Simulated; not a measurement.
# Single-point calculation of Cr3Ni

The run: single-point calculation of Cr3Ni (4 atoms in the cell). Method and program: DFT PBE, scalar-relativistic, plane waves, PAW, spin-polarised.

The structure derives from a Materials Project entry. It belongs to a series of runs on one base structure; here: structure listed in a database for this formula (I4/mmm, No. 139). Figures and captions count atoms from 1; the log counts them from 0 in places.

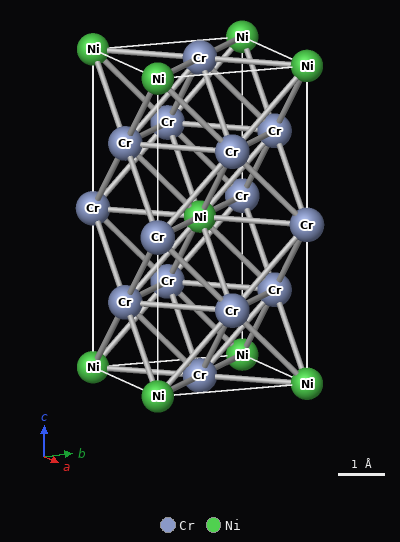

*The structure as given in the input (ball-and-stick view of the cell 2 times as large as that of the calculation, set on its symmetry axes, seen slightly off an axis).*

### Key numbers

| quantity | value |
| --- | --- |
| outcome | converged |
| space group (tolerance 0.01 Å) | I4/mmm (139) |
| electrons treated | 60 |
| free energy | −15972.2536 eV |
| Fermi energy | 18.736 eV |
| gap on the k-point mesh | none (metallic) |
| net moment of the cell | 0.68 μB |
| integrated absolute moment | 1.22 μB |
| pressure | −0.64 GPa |
| largest force (length of the vector) | under 0.001 eV/Å |
| hardware | 1 thread of Arm Neoverse V2, 24 GiB of memory available, shared host |
| wall time | 33 s |
| peak memory | 0.44 GiB |

### Notes

Warnings of the run: some starting moments were not kept.

### The input
```yaml
crystal:
  lattice:
    - [-1.794946, 1.794946, 3.576951]
    - [1.794946, -1.794946, 3.576951]
    - [1.794946, 1.794946, -3.576951]
  atoms:
    - { symbol: Cr, position: [0.5, 0.5, 0.0], spin: 3.0 }
    - { symbol: Cr, position: [0.75, 0.25, 0.5], spin: 3.0 }
    - { symbol: Cr, position: [0.25, 0.75, 0.5], spin: 3.0 }
    - { symbol: Ni, position: [0.0, 0.0, 0.0], spin: 2.0 }
basis:
  ecutwfc: 420
kpoints:
  mp_grid: { grid: [8, 8, 8] }
hamiltonian:
  xc: pbe
scf:
  occupations: { method: gaussian, width: 0.1 }
  lower_state_search: "off"
output:
  forces: true
  stress: true
  eigenvalues: true
  populations: true
magnetization:
  spin_polarized: true
```

Launched with:
```bash
dft run input.yaml --threads 1 --pin off --max-ram 2560MiB --backend cpu --events-out ev --progress --plain --runs-dir out
```

### Output
```
Engine: dft, aarch64-unknown-linux-gnu
Pseudopotentials: kind: paw
Pseudopotential: Cr, paw, valence charge 14, recommended cutoff 420 eV (normal), Cr.paw
Pseudopotential: Ni, paw, valence charge 18, recommended cutoff 420 eV (normal), Ni.paw
Functional definition: PBE
  parameter kappa = 0.804
  parameter beta = 0.06672455060314922
  exchange = pbe_x(kappa = kappa, mu = beta*pi^2/3)
  correlation = pbe_c(beta = beta)
Crystal: 4 atoms, lattice volume = 46.097 Å³
Basis set: ecut = 420 eV, 899 PW (Γ), exchange–correlation on 60×60×60 points (8 copies of the dense FFT grid, shifted against one another)
Bands: 43, of which v1, the nominal top of the filled ones, is band 30 counted from 1 (29 counted from 0)
Symmetry: 16 space group operations
Space group: I4/mmm (ITA 139), of the structure as read, at distance tolerance 3.6e-5 Å
Magnetic group: BNS 139.531 (UNI 1191), of the structure as read, at distance tolerance 3.6e-5 Å
k-points: 59 of 512
Non-local potential: Cr, projectors of the file, l = 0: 3, l = 1: 2, l = 2: 3, l = 3: 1
Non-local potential: Ni, projectors of the file, l = 0: 3, l = 1: 2, l = 2: 3, l = 3: 1
PAW form: soft (Blöchl's): semilocal exchange-correlation on the pseudo side does not see the compensation charge
PAW one-centre angular grid: Cr, 590 points (default); XC on 64 Gauss nodes
PAW one-centre angular grid: Ni, 590 points (default); XC on 64 Gauss nodes
Initial density: superposition of atomic densities (chi_scale 0.1, normalization cell)
Starting moments: Σ|m| = 11 μB on 4 of 4 sites
Initial wavefunctions: pseudopotential atomic-orbital guess
Functional: x = pbe(κ = 0.804, μ = 0.2195149727645171), c = pbe(β = 0.06672455060314922)
SCF iter   1: F=—  HF=-15977.327636 eV  |F-HF|=—  |Δ(HF+E_count)|=         —  Δρ=2.53e-1 (↑2.53e-1 ↓2.15e-1)  dr2=4.71e1  dr2_m=1.31e1  M=3.744 μB ∫|m|=3.826 μB  β_m=0.30  ethr=3.10e-3  ⟨swp⟩=4.9  Hψ=15281  notcnv=0
preconditioner: auto → Kerker (q_TF=auto, 2.851 Å⁻¹)  [metal: Δε(μ)=0.002 eV  Ē_g=8.277 eV  σ=0.100 eV  W_gap=0.01  n_scr=14 (ndim 8)  ℏωp=28.9 eV  f_vac=0.000  D(μ)=3.61/eV (n_scr^D=36)]
spin=Collinear: Kerker preconditioning applied to the charge; magnetization (m = ρ↑ − ρ↓) channel mixes plain (no charge-response kernel on spin).
SCF iter   2: F=—  HF=-15971.450566 eV  |F-HF|=—  |Δ(HF+E_count)|=    5.88e0  Δρ=1.85e-1 (↑1.85e-1 ↓8.51e-2)  dr2=9.79e0  dr2_m=4.88e0  M=5.668 μB ∫|m|=5.715 μB  β_m=0.30  ethr=3.10e-3  ⟨swp⟩=3.2  Hψ=11791  notcnv=0  defer=397
Mixer restart at iter 2: flushing history
spin-set hold released at iteration 2 (the charge has settled, or the pull on large starting moments outlasts its swing): the magnetisation degrees of freedom join the quasi-Newton model from the next iteration; the mixer history was flushed
SCF iter   3: F=—  HF=-15971.715638 eV  |F-HF|=—  |Δ(HF+E_count)|=   2.65e-1  Δρ=1.64e-1 (↑1.30e-1 ↓1.64e-1)  dr2=1.29e1  dr2_m=6.41e0  M=4.177 μB ∫|m|=4.295 μB  β_m=0.35  ethr=3.10e-3  ⟨swp⟩=2.4  Hψ=10824  notcnv=0  defer=375
SCF iter   4: F=—  HF=-15971.864857 eV  |F-HF|=—  |Δ(HF+E_count)|=   1.49e-1  Δρ=1.42e-1 (↑1.42e-1 ↓1.11e-1)  dr2=1.54e1  dr2_m=1.85e0  M=4.363 μB ∫|m|=4.425 μB  β_m=0.07  ethr=3.10e-3  ⟨swp⟩=2.9  Hψ=10923  notcnv=0  defer=381
SCF iter   5: F=—  HF=-15971.346362 eV  |F-HF|=—  |Δ(HF+E_count)|=   5.18e-1  Δρ=8.22e-2 (↑8.22e-2 ↓8.16e-2)  dr2=1.03e0  dr2_m=2.64e0  M=3.404 μB ∫|m|=3.521 μB  β_m=0.15  ethr=3.10e-3  ⟨swp⟩=2.1  Hψ=9403  notcnv=0  defer=383
SCF iter   6: F=—  HF=-15972.125238 eV  |F-HF|=—  |Δ(HF+E_count)|=   7.79e-1  Δρ=7.79e-2 (↑7.79e-2 ↓7.55e-2)  dr2=6.28e0  dr2_m=6.77e-1  M=2.526 μB ∫|m|=2.628 μB  β_m=0.27  ethr=1.72e-3  ⟨swp⟩=2.5  Hψ=7641  notcnv=0  defer=385
SCF iter   7: F=—  HF=-15972.401581 eV  |F-HF|=—  |Δ(HF+E_count)|=   2.76e-1  Δρ=6.48e-2 (↑5.84e-2 ↓6.48e-2)  dr2=5.58e0  dr2_m=1.89e-1  M=1.587 μB ∫|m|=1.673 μB  β_m=0.31  ethr=1.72e-3  ⟨swp⟩=2.0  Hψ=6995  notcnv=0  defer=406
SCF iter   8: F=—  HF=-15972.411656 eV  |F-HF|=—  |Δ(HF+E_count)|=   1.01e-2  Δρ=6.04e-2 (↑3.68e-2 ↓6.04e-2)  dr2=4.34e0  dr2_m=7.91e-2  M=0.591 μB ∫|m|=0.761 μB  β_m=0.32  ethr=1.72e-3  ⟨swp⟩=2.4  Hψ=6483  notcnv=0  defer=408
SCF iter   9: F=—  HF=-15972.244349 eV  |F-HF|=—  |Δ(HF+E_count)|=   1.67e-1  Δρ=2.53e-2 (↑7.67e-3 ↓2.53e-2)  dr2=3.79e-1  dr2_m=6.45e-2  M=0.728 μB ∫|m|=0.797 μB  β_m=0.66  ethr=1.72e-3  ⟨swp⟩=2.0  Hψ=5939  notcnv=0  defer=408
SCF iter  10: F=—  HF=-15972.240387 eV  |F-HF|=—  |Δ(HF+E_count)|=   3.96e-3  Δρ=7.76e-3 (↑7.76e-3 ↓5.42e-3)  dr2=1.30e-2  dr2_m=1.59e-2  M=0.971 μB ∫|m|=0.995 μB  β_m=0.83  ethr=6.31e-4  ⟨swp⟩=2.0  Hψ=6869  notcnv=0  defer=412
SCF iter  11: F=—  HF=-15972.256007 eV  |F-HF|=—  |Δ(HF+E_count)|=   1.56e-2  Δρ=8.78e-3 (↑8.78e-3 ↓8.57e-3)  dr2=9.65e-2  dr2_m=3.22e-3  M=0.762 μB ∫|m|=0.797 μB  β_m=0.83  ethr=2.17e-5  ⟨swp⟩=2.0  Hψ=8877  notcnv=0  defer=412
SCF iter  12: F=—  HF=-15972.256590 eV  |F-HF|=—  |Δ(HF+E_count)|=   5.83e-4  Δρ=7.76e-3 (↑6.91e-3 ↓7.76e-3)  dr2=8.93e-2  dr2_m=2.68e-3  M=0.736 μB ∫|m|=0.887 μB  β_m=0.76  ethr=2.17e-5  ⟨swp⟩=2.0  Hψ=8301  notcnv=0  defer=412
SCF iter  13: F=—  HF=-15972.252621 eV  |F-HF|=—  |Δ(HF+E_count)|=   3.97e-3  Δρ=2.36e-3 (↑2.36e-3 ↓1.98e-3)  dr2=2.60e-3  dr2_m=9.97e-4  M=0.676 μB ∫|m|=1.031 μB  β_m=0.88  ethr=2.17e-5  ⟨swp⟩=2.0  Hψ=6513  notcnv=0  defer=412
SCF iter  14: F=—  HF=-15972.253432 eV  |F-HF|=—  |Δ(HF+E_count)|=   8.11e-4  Δρ=1.89e-3 (↑1.89e-3 ↓1.70e-3)  dr2=3.52e-3  dr2_m=6.99e-4  M=0.666 μB ∫|m|=1.142 μB  β_m=0.94  ethr=4.33e-6  ⟨swp⟩=2.1  Hψ=6924  notcnv=0  defer=412
SCF iter  15: F=—  HF=-15972.253497 eV  |F-HF|=—  |Δ(HF+E_count)|=   6.54e-5  Δρ=6.19e-4 (↑4.66e-4 ↓6.19e-4)  dr2=1.08e-4  dr2_m=1.07e-4  M=0.683 μB ∫|m|=1.194 μB  β_m=0.97  ethr=4.33e-6  ⟨swp⟩=1.6  Hψ=5322  notcnv=0  defer=412
SCF iter  16: F=—  HF=-15972.253795 eV  |F-HF|=—  |Δ(HF+E_count)|=   2.98e-4  Δρ=2.08e-3 (↑1.28e-3 ↓2.08e-3)  dr2=4.04e-3  dr2_m=9.30e-5  M=0.679 μB ∫|m|=1.213 μB  β_m=0.97  ethr=1.80e-7  ⟨swp⟩=2.0  Hψ=8301  notcnv=0  defer=412
SCF iter  17: F=—  HF=-15972.253575 eV  |F-HF|=—  |Δ(HF+E_count)|=   2.20e-4  Δρ=3.77e-4 (↑3.71e-4 ↓3.77e-4)  dr2=3.01e-4  dr2_m=1.69e-6  M=0.680 μB ∫|m|=1.218 μB  β_m=0.81  ethr=1.80e-7  ⟨swp⟩=2.0  Hψ=8274  notcnv=0  defer=412
SCF iter  18: F=—  HF=-15972.253574 eV  |F-HF|=—  |Δ(HF+E_count)|=   1.12e-6  Δρ=4.34e-4 (↑4.34e-4 ↓4.07e-4)  dr2=2.92e-4  dr2_m=4.69e-7  M=0.681 μB ∫|m|=1.220 μB  β_m=0.64  ethr=1.80e-7  ⟨swp⟩=2.1  Hψ=6224  notcnv=0  defer=412
SCF iter  19: F=—  HF=-15972.253569 eV  |F-HF|=—  |Δ(HF+E_count)|=   4.54e-6  Δρ=2.62e-4 (↑2.62e-4 ↓2.54e-4)  dr2=1.05e-4  dr2_m=1.93e-7  M=0.681 μB ∫|m|=1.220 μB  β_m=0.82  ethr=1.80e-7  ⟨swp⟩=1.0  Hψ=4662  notcnv=0  defer=412
SCF iter  20: F=—  HF=-15972.253564 eV  |F-HF|=—  |Δ(HF+E_count)|=   4.76e-6  Δρ=8.81e-5 (↑8.81e-5 ↓7.95e-5)  dr2=1.11e-5  dr2_m=4.99e-8  M=0.680 μB ∫|m|=1.220 μB  β_m=0.71  ethr=1.75e-7  ⟨swp⟩=1.0  Hψ=4662  notcnv=0  defer=412
SCF iter  21: F=—  HF=-15972.253564 eV  |F-HF|=—  |Δ(HF+E_count)|=   9.90e-8  Δρ=8.22e-6 (↑6.04e-6 ↓8.22e-6)  dr2=3.09e-8  dr2_m=1.48e-8  M=0.679 μB ∫|m|=1.220 μB  β_m=0.86  ethr=1.84e-8  ⟨swp⟩=1.1  Hψ=4670  notcnv=0  defer=412
iter 22 did not close the SCF: its close was put off for a magnetic moment that had not settled (scf_convergence_deferred on its scf_iter line)
SCF iter  22: F=-15972.253564 eV  HF=-15972.253564 eV  |F-HF|=7.61e-8  |Δ(HF+E_count)|=   3.06e-8  Δρ=8.93e-6 (↑8.93e-6 ↓6.76e-6)  dr2=7.75e-8  dr2_m=3.82e-9  M=0.679 μB ∫|m|=1.220 μB  β_m=0.86  ethr=5.15e-11  ⟨swp⟩=7.8  Hψ=20752  notcnv=0
iter 23 did not close the SCF: its close was put off for a magnetic moment that had not settled (scf_convergence_deferred on its scf_iter line)
SCF iter  23: F=-15972.253564 eV  HF=-15972.253564 eV  |F-HF|=8.46e-8  |Δ(HF+E_count)|=   4.39e-9  Δρ=9.84e-6 (↑5.62e-6 ↓9.84e-6)  dr2=9.10e-8  dr2_m=2.36e-9  M=0.679 μB ∫|m|=1.220 μB  β_m=0.81  ethr=5.15e-11  ⟨swp⟩=2.0  Hψ=14744  notcnv=0
SCF iter  24: F=-15972.253564 eV  HF=-15972.253564 eV  |F-HF|=1.16e-10  |Δ(HF+E_count)|=   4.25e-9  Δρ=1.77e-6 (↑1.04e-6 ↓1.77e-6)  dr2=3.78e-10  dr2_m=7.82e-10  M=0.679 μB ∫|m|=1.221 μB  ethr=5.15e-11  ⟨swp⟩=2.0  Hψ=13584  notcnv=0
WARN: the starting moments were not kept: 2 of 4 ended reversed and 2 kept their direction, counting a site from 0.1 of the cell's largest site moment. The largest reversed, site 2 (counted from 0, in the order of the report's site_moments_mub), started with +3.0 μB and closes at -1.2e-1 μB in its sphere. The net magnetisation is 6.7e-1 μB in size, at most 0.1 of the 11 μB that the starting moments add up to as vectors. The SCF closed on another magnetic arrangement than the starting moments describe; that does not show which of the two is lower. To try another start: change the starting moments (crystal.atoms[].spin, magnetization.per_species, magnetization.initial_magnetization, or on a non-collinear deck that types none of these the spinor_matrix: blocks that start its atoms; where the total moment is fixed, keep their sum and leave initial_magnetization as it is; typed ones take the place of any that the run laid by itself, positive ones on a crystal's lanthanoids without a Hubbard term where scf.initial_density.shell_occupations: [] is typed); see also scf.mixing.spin_hold.
SCF 1 converged in 24 iterations: F = -15972.253564 eV  dr2 = 3.78e-10
  greatest PAW one-centre occupation: 1.000 electrons in one spin orbital (limit 2), on the Ni atom at site 3 (counted from 0), in its partial waves of l = 1
```

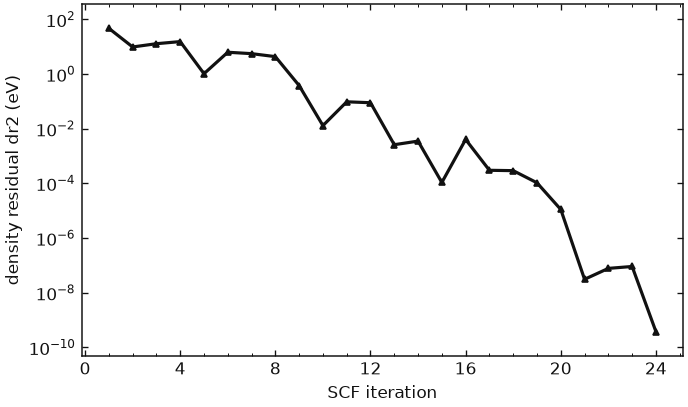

*Convergence of the self-consistent field: density residual dr2 against the SCF iteration.*

The residual falls unevenly and jumps up by a factor of two or more 4 times on the way down.

```
SCF converged after 24 iterations
Magnetization: 0.6791 μB (30.3395 up, 29.6605 down)
Absolute magnetization: 1.2231 μB (∫|ρ↑−ρ↓|, with the PAW one-centre terms)
Spin contamination: 0.1373 ħ² per cell (⟨S²⟩ above its minimum at these occupations)
Per-site moments (μB) at R_I (Å): [(0.7353633436301655, 1.0452196314793347), (-0.11917293900040121, 1.0452196314793347), (-0.11917293900040131, 1.0452196314793347), (0.13532481314688877, 1.0452196314793347)]
Free energy (F): -15972.253564 eV
Harris-Foulkes:  -15972.253564 eV  (|F-HF|=1.16e-10)
Internal energy: -15972.227275 eV  (E = F + TS)
E sigma→0 (E₀):  -15972.240419 eV
Entropy (-TS):   -0.026290 eV (-6.572 meV/atom)
Fermi energy:    18.735599 eV
--- Per-component energies (eV) ---
  E_band       = -728.767683
  E_kinetic    = 1312.303707
  E_local      = -7163.224234  (includes V_loc(G=0)·N_el)
  E_nonlocal   = 867.144846
  E_hartree    = 3068.996222
  E_xc         = -505.574905
  E_vxc        = -646.229676  (∫ρ·V_xc dr)
  E_paw        = -5210.810969  (= ΣΔE_a)
  E_vpaw       = -1236.756366  (= ΣTr[D̂ρ^β])
  E_aug_tail   = 0.001598  (compensation charges beyond the density's cutoff)
  E_ewald      = -8341.063539
  E_smearing   = -0.026290  (= −TS)
  E_closure    = -0.000000  (closes the sum)
  Σ components = -15972.253564   (vs F -15972.253564, Δ=0.00e0)
--- Forces (eV/Å), atoms counted from 1 ---
  atom   1  Cr    -0.00000000     0.00000000     0.00000000
  atom   2  Cr     0.00000000    -0.00000000     0.00000000
  atom   3  Cr     0.00000000     0.00000000     0.00000000
  atom   4  Ni    -0.00000000     0.00000000     0.00000000
  max |Σ_I F_I| component: 6.94e-18 eV/Å
--- Stress (GPa, compression-positive) ---
       -0.939039      -0.000000       0.000000
       -0.000000      -0.939039      -0.000000
       -0.000000       0.000000      -0.046597
  P = ⅓ Tr σ = -0.6416 GPa (-6.416 kbar)
--- Band table (eV; the first three rows and the last of 118) ---
  k-point 0 ↑: bands = ["-84.8381", "-52.9768", "-52.6980", "-52.6046", "-45.2570", "-45.2570", "-45.1402", "-24.4425", "-24.4022", "-24.4022", "-24.2141", "-24.2141", "-24.0356", "-23.8310", "-23.7639", "-23.7639", "10.6383", "14.3060", "15.0109", "15.0795", "15.6555", "16.1202", "16.1202", "16.9042", "16.9042", "17.5363", "17.7591", "17.7591", "17.8944", "18.6331", "19.8276", "19.8480", "20.0999", "20.8357", "20.8647", "20.8647", "21.6369", "22.0592", "27.8732", "27.8732", "28.2866", "28.2866", "29.7916"]
  k-point 1 ↑: bands = ["-84.8381", "-52.9713", "-52.6941", "-52.6139", "-45.2572", "-45.2569", "-45.1402", "-24.4426", "-24.4273", "-24.4038", "-24.2102", "-24.1463", "-24.0168", "-23.8387", "-23.8364", "-23.7598", "11.0526", "14.5584", "15.1897", "15.2782", "15.9180", "15.9258", "16.2265", "16.4055", "17.1120", "17.6511", "17.6822", "17.7765", "17.8969", "18.5100", "19.5376", "19.7458", "19.8242", "20.0207", "20.5628", "20.6601", "21.3243", "23.7622", "26.0753", "26.5509", "27.1664", "27.9750", "30.2731"]
  k-point 2 ↑: bands = ["-84.8381", "-52.9583", "-52.6841", "-52.6361", "-45.2577", "-45.2569", "-45.1401", "-24.4810", "-24.4545", "-24.4053", "-24.1806", "-24.0183", "-23.9809", "-23.9771", "-23.8580", "-23.7514", "12.2008", "15.1706", "15.3897", "15.4373", "15.6290", "15.8100", "16.3027", "16.6992", "17.5862", "17.6464", "17.6582", "17.8572", "17.8885", "18.2041", "18.2603", "19.0960", "19.9324", "19.9688", "20.0516", "20.3169", "21.1087", "23.8008", "24.1609", "26.2695", "26.6621", "27.7167", "27.7744"]
  k-point 58 ↓: bands = ["-84.6685", "-52.8622", "-52.7346", "-52.1619", "-45.0617", "-45.0617", "-45.0351", "-24.3718", "-24.3718", "-24.2928", "-24.1682", "-23.9041", "-23.9041", "-23.5902", "-23.4637", "-23.4637", "13.2570", "13.6991", "14.3696", "14.4998", "15.1064", "15.1064", "15.9129", "16.5781", "17.6057", "18.2531", "18.2531", "18.6938", "19.0353", "19.4600", "19.4600", "20.3444", "20.5551", "20.7428", "21.3181", "21.3181", "21.3251", "21.5350", "22.0088", "22.0088", "30.1942", "30.6338", "32.9842"]
--- Löwdin populations: 4 sites ---
  site symbol       q [e]    m [muB]
     0     Cr     13.9858     0.8238
     1     Cr     13.9768    -0.1384
     2     Cr     13.9768    -0.1384
     3     Ni     17.5587     0.1308
  spilling = 0.008367 (of n_electrons = 60.000000)
```

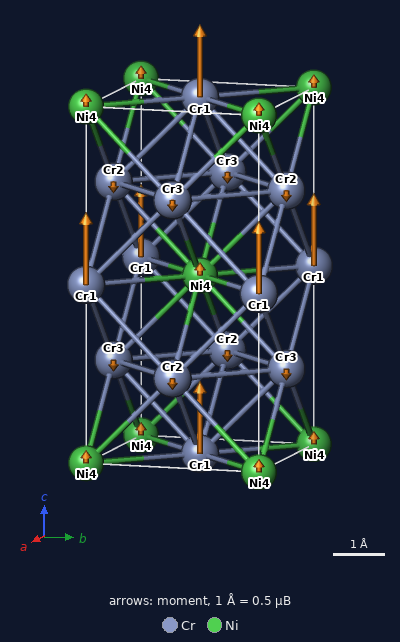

*Magnetic moments of the sites as orange arrows (ball-and-stick view of the cell 2 times as large as that of the calculation, set on its symmetry axes, seen slightly off an axis; atoms are numbered from 1 in the order of the input); small moments hardly show. The run is collinear, so the axis drawn is arbitrary.*

Site moments: Cr1 (0.74 μB); Ni4 (0.14 μB); Cr2, Cr3 (−0.12 μB). They are counted near the atoms and needn't add up to the moment of the cell.
